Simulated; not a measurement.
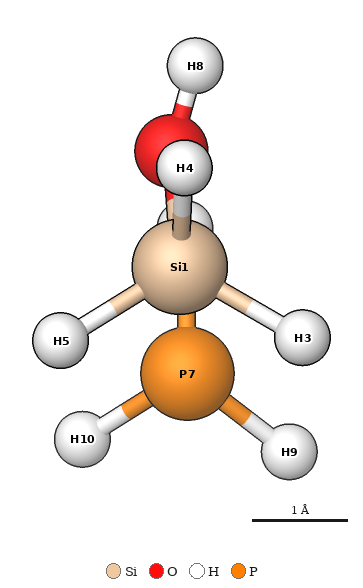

**Figure 1.** The starting structure (ball-and-stick view, seen at an oblique angle; atoms are numbered from 1 in the order of the input).

Geometry relaxation of SiPH₇O (part 1 of 2)

- system: SiPH₇O
- method: RKS PBE0-D4/def2-TZVP

The geometry is a transition state displaced along its imaginary mode. The reaction was set up to form Si1–P7 and O2–H6 and to break Si1–O2 and H6–P7 (atoms counted from 1 in the order of the input); sticks are drawn by distance alone. Figures and captions count atoms from 1; the log counts them from 0 in places.

## Log
```
Functional definition: PBE0
  name "PBE0"
  cite "Adamo & Barone, J. Chem. Phys. 110, 6158 (1999) doi:10.1063/1.478522"
  cite "Perdew, Burke & Ernzerhof, Phys. Rev. Lett. 77, 3865 (1996) doi:10.1103/PhysRevLett.77.3865"
  parent pbe
  parameter a = 0.25
  parameter kappa = 0.804
  parameter beta = 0.06672455060314922
  exchange = (1 - a)*pbe_x(kappa = kappa, mu = beta*pi^2/3) + a*exact_x
  correlation = pbe_c(beta = beta)
1009 factors; their error is unknown
mean field evaluation 1: about -19314.2557 eV, gradient 4.9e1 eV
mean field evaluation 2: about -19305.5242 eV, gradient 8.4e1 eV
mean field evaluation 4: about -19318.2574 eV, gradient 2.7e0 eV
mean field evaluation 8: about -19318.3207 eV, gradient 3.1e-2 eV
mean field -19318.32065936 eV, -709.9351898033 hartree, gradient 3.0e-5 eV, S^2 0.000000; 0 other end points of the search recorded, 0 dependent functions left out
the calculation of the forces begins
reference -19318.32069142 eV, -709.9351909818 hartree; 22, 22 occupied and 125, 125 virtual orbitals, 1009 factors
relax step   1: F+E_penalty+E_count = -19318.48225611 eV  Δ(F+E_penalty+E_count) = +0.000e0 eV  max|allowed force component| = 1.473e0 eV/Å  Δτ_max = 0.0000 Å  (25 SCF iters, accepted)
these checks for a lower state are left out or cut short: starts, cluster_reference, orbital_swaps, neighbouring_geometries, increment
1009 factors; their error is unknown
mean field evaluation 16: about -19318.4845 eV, gradient 1.1e1 eV
mean field -19318.93394308 eV, -709.9577275643 hartree, gradient 9.0e-6 eV, S^2 0.000000; 0 other end points of the search recorded, 0 dependent functions left out
[... from here on the field's lines of each further geometry are left out, up to the last ...]
relax step   2: F+E_penalty+E_count = -19319.09314424 eV  Δ(F+E_penalty+E_count) = -6.109e-1 eV  max|allowed force component| = 1.617e0 eV/Å  Δτ_max = 0.1950 Å  (33 SCF iters, accepted)
relax step   3: F+E_penalty+E_count = -19319.60039692 eV  Δ(F+E_penalty+E_count) = -5.073e-1 eV  max|allowed force component| = 1.313e0 eV/Å  Δτ_max = 0.1949 Å  (29 SCF iters, accepted)
relax step   4: F+E_penalty+E_count = -19319.95354477 eV  Δ(F+E_penalty+E_count) = -3.531e-1 eV  max|allowed force component| = 1.019e0 eV/Å  Δτ_max = 0.1948 Å  (28 SCF iters, accepted)
relax step   5: F+E_penalty+E_count = -19320.21119923 eV  Δ(F+E_penalty+E_count) = -2.577e-1 eV  max|allowed force component| = 4.855e-1 eV/Å  Δτ_max = 0.2000 Å  (28 SCF iters, accepted)
relax step   6: F+E_penalty+E_count = -19320.28152460 eV  Δ(F+E_penalty+E_count) = -7.033e-2 eV  max|allowed force component| = 2.862e-1 eV/Å  Δτ_max = 0.2000 Å  (28 SCF iters, accepted)
relax step   7: F+E_penalty+E_count = -19320.29509210 eV  Δ(F+E_penalty+E_count) = -1.357e-2 eV  max|allowed force component| = 3.210e-1 eV/Å  Δτ_max = 0.1454 Å  (28 SCF iters, accepted)
relax step   8: F+E_penalty+E_count = -19320.30219861 eV  Δ(F+E_penalty+E_count) = -7.107e-3 eV  max|allowed force component| = 1.474e-1 eV/Å  Δτ_max = 0.1059 Å  (28 SCF iters, accepted)
relax step   9: F+E_penalty+E_count = -19320.30590952 eV  Δ(F+E_penalty+E_count) = -3.711e-3 eV  max|allowed force component| = 5.008e-2 eV/Å  Δτ_max = 0.0460 Å  (28 SCF iters, accepted)
relax step  10: F+E_penalty+E_count = -19320.30645330 eV  Δ(F+E_penalty+E_count) = -5.438e-4 eV  max|allowed force component| = 3.218e-2 eV/Å  Δτ_max = 0.0131 Å  (29 SCF iters, accepted)
relax step  11: F+E_penalty+E_count = -19320.30734322 eV  Δ(F+E_penalty+E_count) = -8.899e-4 eV  max|allowed force component| = 3.011e-2 eV/Å  Δτ_max = 0.0492 Å  (28 SCF iters, accepted)
relax step  12: F+E_penalty+E_count = -19320.30812469 eV  Δ(F+E_penalty+E_count) = -7.815e-4 eV  max|allowed force component| = 5.828e-2 eV/Å  Δτ_max = 0.0333 Å  (29 SCF iters, accepted)
relax step  13: F+E_penalty+E_count = -19320.30881612 eV  Δ(F+E_penalty+E_count) = -6.914e-4 eV  max|allowed force component| = 5.923e-2 eV/Å  Δτ_max = 0.0382 Å  (28 SCF iters, accepted)
relax step  14: F+E_penalty+E_count = -19320.26781711 eV  Δ(F+E_penalty+E_count) = +4.100e-2 eV  max|allowed force component| = 1.832e0 eV/Å  Δτ_max = 0.1958 Å  (32 SCF iters, rejected (line search))
relax step  15: F+E_penalty+E_count = -19320.31056138 eV  Δ(F+E_penalty+E_count) = -1.745e-3 eV  max|allowed force component| = 7.025e-2 eV/Å  Δτ_max = 0.0406 Å  (29 SCF iters, accepted)
relax step  16: F+E_penalty+E_count = -19320.30520079 eV  Δ(F+E_penalty+E_count) = +5.361e-3 eV  max|allowed force component| = 8.541e-1 eV/Å  Δτ_max = 0.0974 Å  (27 SCF iters, rejected (line search))
relax step  17: F+E_penalty+E_count = -19320.31332185 eV  Δ(F+E_penalty+E_count) = -2.760e-3 eV  max|allowed force component| = 5.341e-2 eV/Å  Δτ_max = 0.0487 Å  (29 SCF iters, accepted)
relax step  18: F+E_penalty+E_count = -19320.31571246 eV  Δ(F+E_penalty+E_count) = -2.391e-3 eV  max|allowed force component| = 9.414e-2 eV/Å  Δτ_max = 0.0500 Å  (29 SCF iters, accepted)
relax step  19: F+E_penalty+E_count = -19320.31444404 eV  Δ(F+E_penalty+E_count) = +1.268e-3 eV  max|allowed force component| = 5.628e-1 eV/Å  Δτ_max = 0.0717 Å  (29 SCF iters, rejected (line search))
relax step  20: F+E_penalty+E_count = -19320.31710046 eV  Δ(F+E_penalty+E_count) = -1.388e-3 eV  max|allowed force component| = 6.011e-2 eV/Å  Δτ_max = 0.0359 Å  (28 SCF iters, accepted)
relax step  21: F+E_penalty+E_count = -19320.31804898 eV  Δ(F+E_penalty+E_count) = -9.485e-4 eV  max|allowed force component| = 1.250e-1 eV/Å  Δτ_max = 0.0362 Å  (28 SCF iters, accepted)
relax step  22: F+E_penalty+E_count = -19320.31854469 eV  Δ(F+E_penalty+E_count) = -4.957e-4 eV  max|allowed force component| = 2.116e-1 eV/Å  Δτ_max = 0.0487 Å  (29 SCF iters, accepted)
relax step  23: F+E_penalty+E_count = -19320.31913855 eV  Δ(F+E_penalty+E_count) = -5.939e-4 eV  max|allowed force component| = 1.043e-1 eV/Å  Δτ_max = 0.0169 Å  (29 SCF iters, accepted)
relax step  24: F+E_penalty+E_count = -19320.31979522 eV  Δ(F+E_penalty+E_count) = -6.567e-4 eV  max|allowed force component| = 4.343e-2 eV/Å  Δτ_max = 0.0426 Å  (28 SCF iters, accepted)
relax step  25: F+E_penalty+E_count = -19320.31994341 eV  Δ(F+E_penalty+E_count) = -1.482e-4 eV  max|allowed force component| = 1.884e-1 eV/Å  Δτ_max = 0.1166 Å  (28 SCF iters, accepted)
relax step  26: F+E_penalty+E_count = -19320.32141072 eV  Δ(F+E_penalty+E_count) = -1.467e-3 eV  max|allowed force component| = 1.012e-1 eV/Å  Δτ_max = 0.0187 Å  (29 SCF iters, accepted)
relax step  27: F+E_penalty+E_count = -19320.32340337 eV  Δ(F+E_penalty+E_count) = -1.993e-3 eV  max|allowed force component| = 8.343e-2 eV/Å  Δτ_max = 0.0815 Å  (27 SCF iters, accepted)
relax step  28: F+E_penalty+E_count = -19320.32172518 eV  Δ(F+E_penalty+E_count) = +1.678e-3 eV  max|allowed force component| = 3.337e-1 eV/Å  Δτ_max = 0.1954 Å  (27 SCF iters, rejected (line search))
relax step  29: F+E_penalty+E_count = -19320.31711061 eV  Δ(F+E_penalty+E_count) = +6.293e-3 eV  max|allowed force component| = 5.032e-1 eV/Å  Δτ_max = 0.0977 Å  (28 SCF iters, rejected (line search))
relax step  30: F+E_penalty+E_count = -19320.32460750 eV  Δ(F+E_penalty+E_count) = -1.204e-3 eV  max|allowed force component| = 2.123e-2 eV/Å  Δτ_max = 0.0476 Å  (28 SCF iters, accepted)
relax step  31: F+E_penalty+E_count = -19320.32675611 eV  Δ(F+E_penalty+E_count) = -2.149e-3 eV  max|allowed force component| = 8.167e-2 eV/Å  Δτ_max = 0.0975 Å  (29 SCF iters, accepted)
relax step  32: F+E_penalty+E_count = -19320.32689700 eV  Δ(F+E_penalty+E_count) = -1.409e-4 eV  max|allowed force component| = 3.137e-1 eV/Å  Δτ_max = 0.1455 Å  (28 SCF iters, accepted)
relax step  33: F+E_penalty+E_count = -19320.33159031 eV  Δ(F+E_penalty+E_count) = -4.693e-3 eV  max|allowed force component| = 1.839e-1 eV/Å  Δτ_max = 0.0463 Å  (29 SCF iters, accepted)
relax step  34: F+E_penalty+E_count = -19320.33811251 eV  Δ(F+E_penalty+E_count) = -6.522e-3 eV  max|allowed force component| = 7.836e-2 eV/Å  Δτ_max = 0.2000 Å  (27 SCF iters, accepted)
relax step  35: F+E_penalty+E_count = -19320.33963483 eV  Δ(F+E_penalty+E_count) = -1.522e-3 eV  max|allowed force component| = 2.323e-1 eV/Å  Δτ_max = 0.1952 Å  (27 SCF iters, accepted)
relax step  36: F+E_penalty+E_count = -19320.34345795 eV  Δ(F+E_penalty+E_count) = -3.823e-3 eV  max|allowed force component| = 8.607e-2 eV/Å  Δτ_max = 0.0211 Å  (29 SCF iters, accepted)
relax step  37: F+E_penalty+E_count = -19320.34507278 eV  Δ(F+E_penalty+E_count) = -1.615e-3 eV  max|allowed force component| = 3.712e-2 eV/Å  Δτ_max = 0.0667 Å  (28 SCF iters, accepted)
relax step  38: F+E_penalty+E_count = -19320.34587294 eV  Δ(F+E_penalty+E_count) = -8.002e-4 eV  max|allowed force component| = 6.120e-2 eV/Å  Δτ_max = 0.0642 Å  (28 SCF iters, accepted)
relax step  39: F+E_penalty+E_count = -19320.34613436 eV  Δ(F+E_penalty+E_count) = -2.614e-4 eV  max|allowed force component| = 2.766e-2 eV/Å  Δτ_max = 0.0189 Å  (29 SCF iters, accepted)
relax step  40: F+E_penalty+E_count = -19320.34623395 eV  Δ(F+E_penalty+E_count) = -9.959e-5 eV  max|allowed force component| = 1.781e-2 eV/Å  Δτ_max = 0.0181 Å  (28 SCF iters, accepted)
relax step  41: F+E_penalty+E_count = -19320.34625930 eV  Δ(F+E_penalty+E_count) = -2.534e-5 eV  max|allowed force component| = 1.147e-2 eV/Å  Δτ_max = 0.0062 Å  (30 SCF iters, accepted)
relax step  42: F+E_penalty+E_count = -19320.34627058 eV  Δ(F+E_penalty+E_count) = -1.128e-5 eV  max|allowed force component| = 7.665e-3 eV/Å  Δτ_max = 0.0043 Å  (22 SCF iters, accepted)
the calculation of the forces begins
reference -19320.21059834 eV, -710.0046437799 hartree; 22, 22 occupied and 125, 125 virtual orbitals, 1009 factors
relax step  43: F+E_penalty+E_count = -19320.34627811 eV  Δ(F+E_penalty+E_count) = -7.529e-6 eV  max|allowed force component| = 3.329e-3 eV/Å  Δτ_max = 0.0032 Å  (22 SCF iters, accepted)
1009 factors; their error is unknown
mean field evaluation 320: about -19320.2105 eV, gradient 2.0e-1 eV
```

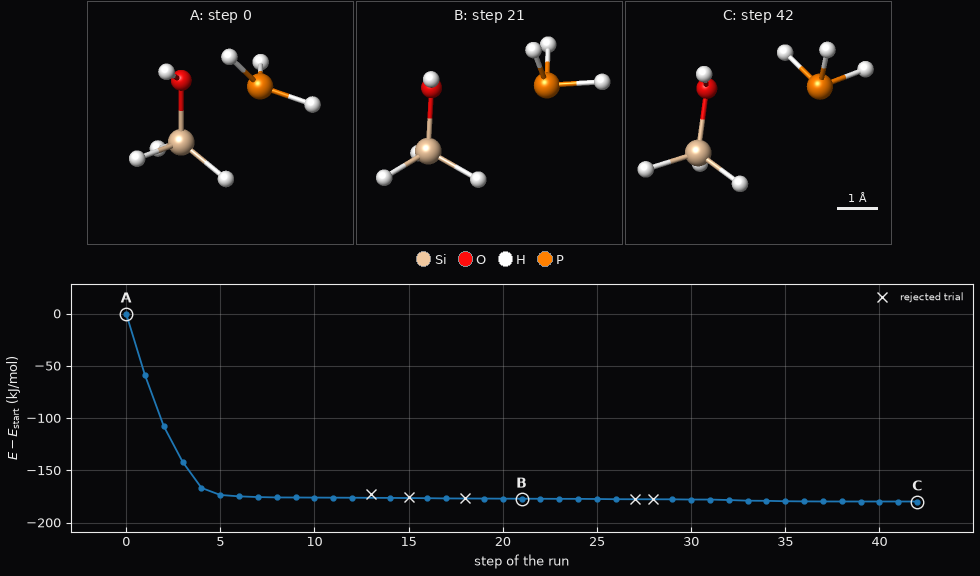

**Figure 2.** Frames of the relaxation (ball-and-stick view, seen at a tilt) above the curves, on which the letters mark them (the first geometry is step 0 here and step 1 in the log).

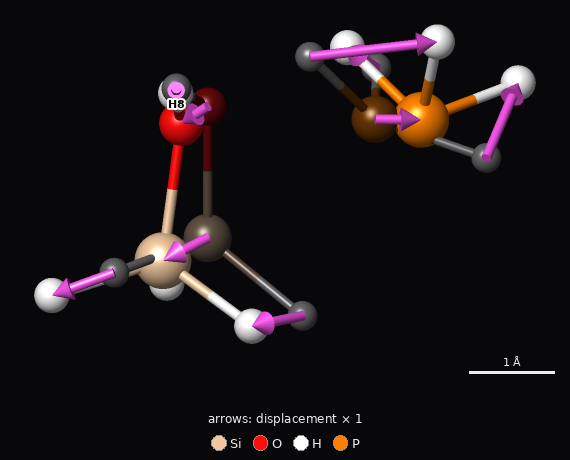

**Figure 3.** Start (faint) and end (solid) with the displacements as pink arrows, at true length (ball-and-stick view, seen at a tilt). The two geometries are laid on each other by the best rigid fit. Over 42 geometry steps the energy falls by 179.9 kJ/mol. The largest force component goes from 1.5 to 0.0033 eV/Å. The line search rejected the trial steps at points 13, 15, 18, 27, 28 (counted from 0) and went back. The largest move after the best rigid fit is that of H6, 1.53 Å. Largest moves by element: H 1.53 Å, Si 0.65 Å, P 0.55 Å, O 0.45 Å. Distances before and after: H6–P7 1.528 → 1.418 Å, Si1–O2 1.709 → 1.653 Å, P7–H10 1.461 → 1.417 Å, Si1–H5 1.507 → 1.479 Å. Among the angles that change: H6–P7–H9 126.4° → 93.4°, H6–P7–H10 116.6° → 93.5°, O2–Si1–H4 90.4° → 110.7°. (Atoms are counted from 1 in the order of the input.)

```
mean field -19320.21056284 eV, -710.0046424754 hartree, gradient 1.5e-5 eV, S^2 0.000000; 1 other end points of the search recorded, 0 dependent functions left out
the calculation of the forces begins
reference -19320.21059834 eV, -710.0046437799 hartree; 22, 22 occupied and 125, 125 virtual orbitals, 1009 factors
Total energy: -19320.34631360 eV, -710.0096312238 hartree
Atom 0 at    -1.513936     0.906168    -0.091152 Å, force     0.000457     0.000066     0.001349 eV/Å
Atom 1 at    -0.050281     1.213360     0.612221 Å, force    -0.003198    -0.001282    -0.003329 eV/Å
Atom 2 at    -2.165620    -0.298037     0.488744 Å, force     0.000284    -0.001488    -0.000091 eV/Å
Atom 3 at    -2.437046     2.061376     0.090441 Å, force    -0.000011     0.001039    -0.000599 eV/Å
Atom 4 at    -1.243243     0.700207    -1.530863 Å, force     0.000347     0.000450    -0.000666 eV/Å
Atom 5 at     1.824657    -1.398612     0.924197 Å, force     0.000003    -0.000581    -0.000766 eV/Å
```

Run time: the PBE0-D4/def2-TZVP run behind this (10 atoms in its input) took 80 s on 4 threads of AMD EPYC 7R43. The command was `dft run in.yaml --threads 4 --pin off --events-out ev --progress --plain --max-ram 9574MiB`. The host was shared, so the time is rough. The program was a development build.
